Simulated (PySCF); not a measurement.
# HBr (SMILES Br): BLYP/cc-pVTZ

What is the vertical singlet–triplet gap of HBr at BLYP/cc-pVTZ? 

Program for the calculation: PySCF 2.14.0.

4 further runs of the same task are left out: 4 set aside as unsound or not needed. Runs told in other sessions of the task aren't counted.

## Step 1: The system as given

HBr has 2 atoms, charge 0, and is taken as a singlet. SMILES: `Br`. The shape is that of a GFN2-xTB optimisation.

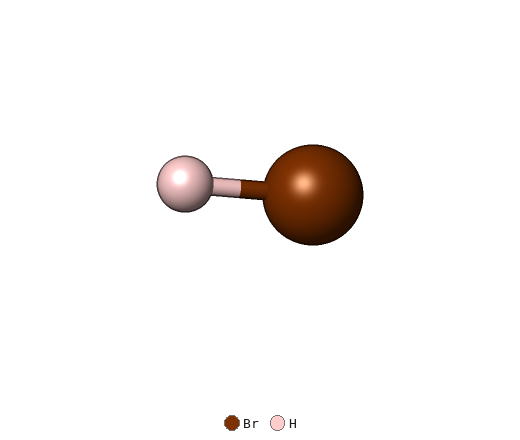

The structure, seen from a chosen angle (bromine brown, hydrogen pink).

## Step 2: The energy at BLYP/cc-pVTZ

job.py

```python
from pyscf import gto, dft

mol = gto.M(
    atom='Br -0.594900 0.214950 -0.300840; H 0.594900 -0.214950 0.300840',
    max_memory=1860,
    basis='cc-pvtz',
    charge=0,
    spin=0,
    verbose=4,
)

ks = dft.RKS(mol)
ks.xc = 'blyp'
ks.grids.level = 5
ks.conv_tol = 1e-10
ks.kernel()
if not ks.converged:
    ks = ks.newton().run(ks.mo_coeff, ks.mo_occ)

e_final = ks.e_tot
print('E(%s) = %.9f' % ('BLYP', e_final))
```

Command:

```console
$ OMP_NUM_THREADS=1 python job.py
```

Log:

```text
PySCF version 2.14.0

[INPUT] num. atoms = 2
[INPUT] num. electrons = 36
[INPUT] charge = 0
[INPUT] spin (= nelec alpha-beta = 2S) = 0
[INPUT] symmetry False subgroup None
[INPUT] Mole.unit = angstrom
[INPUT] Symbol           X                Y                Z      unit          X                Y                Z       unit  Magmom
[INPUT]  1 Br    -0.594900000000   0.214950000000  -0.300840000000 AA   -1.124198071504   0.406196630475  -0.568505207314 Bohr   0.0
[INPUT]  2 H      0.594900000000  -0.214950000000   0.300840000000 AA    1.124198071504  -0.406196630475   0.568505207314 Bohr   0.0

nuclear repulsion = 13.2211464727622
number of shells = 16
number of NR pGTOs = 127
number of NR cGTOs = 57
basis = cc-pvtz
ecp = {}

******** <class 'pyscf.dft.rks.RKS'> ********
method = RKS
initial guess = minao
damping factor = 0
level_shift factor = 0
DIIS = <class 'pyscf.scf.diis.CDIIS'>
diis_start_cycle = 1
diis_space = 8
diis_damp = 0
SCF conv_tol = 1e-10
SCF conv_tol_grad = None
SCF max_cycles = 50
direct_scf = True
direct_scf_tol = 1e-13
XC library pyscf.dft.libxc version 7.0.0
    S. Lehtola, C. Steigemann, M. J.T. Oliveira, and M. A.L. Marques.,  SoftwareX 7, 1–5 (2018)
XC functionals = blyp
    A. D. Becke.,  Phys. Rev. A 38, 3098 (1988)
    C. Lee, W. Yang, and R. G. Parr.,  Phys. Rev. B 37, 785 (1988)
    B. Miehlich, A. Savin, H. Stoll, and H. Preuss.,  Chem. Phys. Lett. 157, 200 (1989)
radial grids:
    Treutler-Ahlrichs [JCP 102, 346 (1995); DOI:10.1063/1.469408] (M4) radial grids

becke partition: Becke, JCP 88, 2547 (1988); DOI:10.1063/1.454033
pruning grids: <function nwchem_prune>
grids dens level: 5
symmetrized grids: False
atomic radii adjust function: <function treutler_atomic_radii_adjust>
small_rho_cutoff = 0
Set gradient conv threshold to 1e-05
Initial guess from minao.
tot grids = 68280
init E= -2573.7871493044
  HOMO = -0.291106416895915  LUMO = -0.0350666189075381  gap/eV = 6.96720
cycle= 1 E= -2574.82098149288  delta_E= -1.03  |g|= 0.26  |ddm|= 1.14
  HOMO = -0.255321880480538  LUMO = -0.0404204910888195  gap/eV = 5.84776
cycle= 2 E= -2574.82392259114  delta_E= -0.00294  |g|= 0.151  |ddm|= 0.303
  HOMO = -0.268682073325274  LUMO = -0.0362013200546567  gap/eV = 6.32612
cycle= 3 E= -2574.82742280533  delta_E= -0.0035  |g|= 0.0511  |ddm|= 0.148
  HOMO = -0.266625893944771  LUMO = -0.0377364805387295  gap/eV = 6.22840
cycle= 4 E= -2574.82823080072  delta_E= -0.000808  |g|= 0.00268  |ddm|= 0.0386
  HOMO = -0.267378645252649  LUMO = -0.0380663224093016  gap/eV = 6.23991
cycle= 5 E= -2574.82823185312  delta_E= -1.05e-06  |g|= 0.00129  |ddm|= 0.00326
  HOMO = -0.267151159405919  LUMO = -0.0379623689001365  gap/eV = 6.23654
cycle= 6 E= -2574.82823223626  delta_E= -3.83e-07  |g|= 7.47e-05  |ddm|= 0.00111
  HOMO = -0.267156922047246  LUMO = -0.0379639106139544  gap/eV = 6.23666
cycle= 7 E= -2574.82823223803  delta_E= -1.77e-09  |g|= 3.99e-06  |ddm|= 6.69e-05
  HOMO = -0.267156925826091  LUMO = -0.0379644274910813  gap/eV = 6.23665
cycle= 8 E= -2574.82823223804  delta_E= -5.91e-12  |g|= 3.72e-07  |ddm|= 4.2e-06
  HOMO = -0.267156820194547  LUMO = -0.0379642722361186  gap/eV = 6.23665
Extra cycle  E= -2574.82823223804  delta_E= -3.64e-12  |g|= 3.26e-07  |ddm|= 6.95e-07
converged SCF energy = -2574.82823223804
E(BLYP) = -2574.828232238
```

It took 1.5 s on 1 thread of AMD EPYC 9R45 (Zen 5), shared host; peak memory 0.27 GiB.

## Step 3: The triplet

input.py

```python
from pyscf import gto, dft

mol = gto.M(
    atom='''
Br    -1.124198     0.406197    -0.568505
H      1.124198    -0.406197     0.568505
''',
    spin=2,
    basis='cc-pvtz',
    max_memory=1860,
    verbose=4,
    unit='bohr',
)

mf = dft.UKS(mol, xc='blyp')
mf.grids.level = 5
mf.conv_tol = 1e-10
mf.kernel()
if not mf.converged:
    mf = mf.newton().run(mf.mo_coeff, mf.mo_occ)

e_tot = mf.e_tot
print('E = %.10f Eh' % e_tot)
```

Command:

```console
$ OMP_NUM_THREADS=1 python input.py
```

Log:

```text
PySCF version 2.14.0

[INPUT] num. atoms = 2
[INPUT] num. electrons = 36
[INPUT] charge = 0
[INPUT] spin (= nelec alpha-beta = 2S) = 2
[INPUT] symmetry False subgroup None
[INPUT] Mole.unit = bohr
[INPUT] Symbol           X                Y                Z      unit          X                Y                Z       unit  Magmom
[INPUT]  1 Br    -0.594899962162   0.214950195544  -0.300839890294 AA   -1.124198000000   0.406197000000  -0.568505000000 Bohr   0.0
[INPUT]  2 H      0.594899962162  -0.214950195544   0.300839890294 AA    1.124198000000  -0.406197000000   0.568505000000 Bohr   0.0

nuclear repulsion = 13.2211468360671
number of shells = 16
number of NR pGTOs = 127
number of NR cGTOs = 57
basis = cc-pvtz
ecp = {}

******** <class 'pyscf.dft.uks.UKS'> ********
method = UKS
initial guess = minao
damping factor = 0
level_shift factor = 0
DIIS = <class 'pyscf.scf.diis.CDIIS'>
diis_start_cycle = 1
diis_space = 8
diis_damp = 0
SCF conv_tol = 1e-10
SCF conv_tol_grad = None
SCF max_cycles = 50
direct_scf = True
direct_scf_tol = 1e-13
number electrons alpha = 19  beta = 17
XC library pyscf.dft.libxc version 7.0.0
    S. Lehtola, C. Steigemann, M. J.T. Oliveira, and M. A.L. Marques.,  SoftwareX 7, 1–5 (2018)
XC functionals = blyp
    A. D. Becke.,  Phys. Rev. A 38, 3098 (1988)
    C. Lee, W. Yang, and R. G. Parr.,  Phys. Rev. B 37, 785 (1988)
    B. Miehlich, A. Savin, H. Stoll, and H. Preuss.,  Chem. Phys. Lett. 157, 200 (1989)
radial grids:
    Treutler-Ahlrichs [JCP 102, 346 (1995); DOI:10.1063/1.469408] (M4) radial grids

becke partition: Becke, JCP 88, 2547 (1988); DOI:10.1063/1.454033
pruning grids: <function nwchem_prune>
grids dens level: 5
symmetrized grids: False
atomic radii adjust function: <function treutler_atomic_radii_adjust>
small_rho_cutoff = 0
Set gradient conv threshold to 1e-05
tot grids = 68280
init E= -2573.78714932274
[... the frontier-level lines of each cycle are left out ...]



cycle= 1 E= -2574.57505387379  delta_E= -0.788  |g|= 0.259  |ddm|= 3.43


cycle= 2 E= -2574.56838419511  delta_E= 0.00667  |g|= 0.269  |ddm|= 1.08


cycle= 3 E= -2574.59093529437  delta_E= -0.0226  |g|= 0.063  |ddm|= 0.831



cycle= 4 E= -2574.58843937007  delta_E= 0.0025  |g|= 0.0873  |ddm|= 0.732



cycle= 5 E= -2574.59192679408  delta_E= -0.00349  |g|= 0.0481  |ddm|= 0.731



cycle= 6 E= -2574.59225271544  delta_E= -0.000326  |g|= 0.0426  |ddm|= 0.0128


cycle= 7 E= -2574.59260415088  delta_E= -0.000351  |g|= 0.0359  |ddm|= 0.01


cycle= 8 E= -2574.59312616905  delta_E= -0.000522  |g|= 0.0225  |ddm|= 0.0196


cycle= 9 E= -2574.59345086322  delta_E= -0.000325  |g|= 0.00436  |ddm|= 0.0268


cycle= 10 E= -2574.59346021751  delta_E= -9.35e-06  |g|= 0.00221  |ddm|= 0.00966


cycle= 11 E= -2574.59346348347  delta_E= -3.27e-06  |g|= 3.61e-05  |ddm|= 0.00329


cycle= 12 E= -2574.59346348402  delta_E= -5.48e-10  |g|= 1.59e-05  |ddm|= 7.89e-05


cycle= 13 E= -2574.59346348418  delta_E= -1.62e-10  |g|= 4.22e-07  |ddm|= 2.25e-05


cycle= 14 E= -2574.59346348419  delta_E= -1.82e-12  |g|= 1.27e-07  |ddm|= 1.44e-06


Extra cycle  E= -2574.59346348418  delta_E= 2.27e-12  |g|= 2.06e-07  |ddm|= 1.27e-06
converged SCF energy = -2574.59346348418  <S^2> = 2.0020779  2S+1 = 3.0013849
E = -2574.5934634842 Eh
```

It took 2.8 s on 1 thread of AMD EPYC 9R45 (Zen 5), shared host; peak memory 0.28 GiB.

## Step 4: Outcome

At BLYP/cc-pVTZ:

| quantity | value |
| --- | --- |
| singlet: total energy | -2574.82823 Eh |
| singlet: dipole moment | 0.87 D |
| singlet: HOMO energy | -7.27 eV |
| singlet: LUMO energy | -1.03 eV |
| singlet: HOMO–LUMO gap | 6.24 eV |
| triplet: total energy | -2574.59346 Eh |
| triplet: dipole moment | 1.30 D |
| triplet: HOMO energy (highest over α and β) | -1.66 eV |
| triplet: ⟨S²⟩ | 2.002 |
| vertical energy of the triplet above the singlet | 6.388 eV |

At this shape the triplet lies 6.39 eV (147 kcal/mol) above the singlet.
